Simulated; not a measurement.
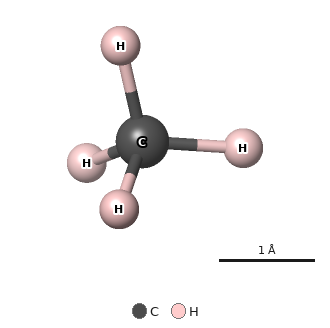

The structure (ball-and-stick view, seen at a tilt).

Single-point calculation of CH$_{4}$

System: CH$_{4}$.
Method: RKS B97M-V/def2-TZVPP.

The geometry comes from this level: PBE0-D4/def2-TZVP.

**The input**
```yaml
crystal:
  periodic: [false, false, false]
  atoms:
    - {symbol: C, position_ang: [0.712995, 1.604154, -0.889040]}
    - {symbol: H, position_ang: [0.730023, 1.575793, 0.200020]}
    - {symbol: H, position_ang: [1.657841, 1.224854, -1.277038]}
    - {symbol: H, position_ang: [0.569140, 2.631120, -1.223391]}
    - {symbol: H, position_ang: [-0.105015, 0.984854, -1.255754]}
basis:
  gaussian: {orbitals: def2-TZVPP}
hamiltonian: {xc: {name: B97M-V}}
```

Run as:
```bash
dft run in.yaml --threads 4 --pin off --events-out ev --progress --plain --max-ram 9574MiB
```

**Log**
```
Functional definition: B97M-V
  name "B97M-V"
  cite "Mardirossian & Head-Gordon, J. Chem. Phys. 142, 074111 (2015) doi:10.1063/1.4907719"
  cite "Becke, J. Chem. Phys. 107, 8554 (1997) doi:10.1063/1.475007"
  cite "Vydrov & Van Voorhis, J. Chem. Phys. 133, 244103 (2010) doi:10.1063/1.3521275"
  # Of w^i u^j: cxij and so on, Table III.
  parameter cx00 = 1.000
  parameter cx01 = 1.308
  parameter cx02 = 1.901
  parameter cx10 = 0.416
  parameter cx11 = 3.070
  parameter css00 = 1.000
  parameter css02 = -1.855
  parameter css10 = -5.668
  parameter css32 = -20.497
  parameter css42 = -20.364
  parameter cos00 = 1.000
  parameter cos01 = 1.573
  parameter cos03 = -6.298
  parameter cos10 = 2.535
  parameter cos32 = -6.427
  parameter b = 6.0
  parameter c = 0.01
  gx(w, u) = cx00 + cx01*u + cx02*u^2 + (cx10 + cx11*u)*w
  gss(w, u) = css00 + css02*u^2 + css10*w + (css32*w^3 + css42*w^4)*u^2
  gos(w, u) = cos00 + cos01*u + cos03*u^3 + cos10*w + cos32*w^3*u^2
  exchange = spin_sum(e_x_unif_s*gx(b97_w, b97_u_x))
  correlation = spin_sum(e_c_pw_mod_same_spin*gss(b97_w, b97_u_same))
      + integral(e_c_pw_mod_opposite_spin*gos(b97_w_opposite, b97_u_opposite)) + vv10(b, c)
416 factors; their error is unknown
mean field evaluation 1: about -1097.6335 eV, gradient 4.8e1 eV
mean field evaluation 2: about -1094.7450 eV, gradient 5.4e1 eV
mean field evaluation 4: about -1102.8924 eV, gradient 1.1e-1 eV
mean field evaluation 8: about -1102.8960 eV, gradient 3.4e-1 eV
mean field evaluation 16: about -1102.8961 eV, gradient 2.9e-5 eV
mean field -1102.89608877 eV, -40.5306836925 hartree, gradient 2.9e-5 eV, S^2 0.000000; 0 other end points of the search recorded, 0 dependent functions left out
reference -1102.89612867 eV, -40.5306851588 hartree; 5, 5 occupied and 82, 82 virtual orbitals, 416 factors
Total energy: -1102.89612867 eV, -40.5306851588 hartree
```

**Key numbers**

```tsv
quantity	value
outcome	converged
total energy	−1102.8961 eV
SCF solution under orbital rotations	stable
hardware	4 threads of Arm Neoverse N1, 23 GiB of memory available, shared host
wall time	1.4 s (CPU time 4.7 s)
peak memory	0.52 GiB
```
